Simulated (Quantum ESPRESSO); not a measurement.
# Atoms in LaRh₃B₂

LaRh₃B₂ in the hexagonal space group P6/mmm, a = 5.406 Å and c = 3.111 Å. Cell and atoms were relaxed with LDA in Quantum ESPRESSO.

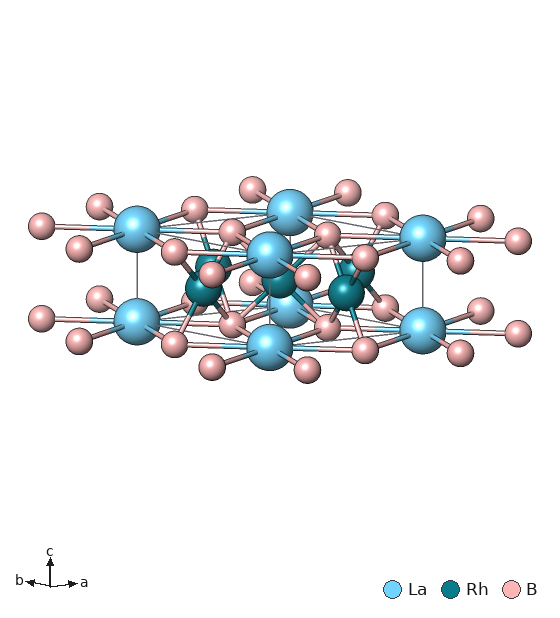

Thin lines mark the conventional cell. Atoms beyond the cell are drawn where they complete the neighbours of those inside.

## Read from the plot

1. How many B atoms surround each La, and how far away?
2. How many B atoms surround each Rh, and how are they arranged?

## Answers

1. Six B, 3.12 Å away.
2. Four B, in a flat square, 2.20 Å away.

Run time: 5.1 min on 8 MPI ranks of AMD EPYC (Zen 3), shared host (Quantum ESPRESSO's pw.x, cell relaxation, LDA, LaB2Rh3, 6 atoms, k-mesh 6×6×8, cutoff 612.3 eV).

[This study's Quantum ESPRESSO runs used version 7.5.]
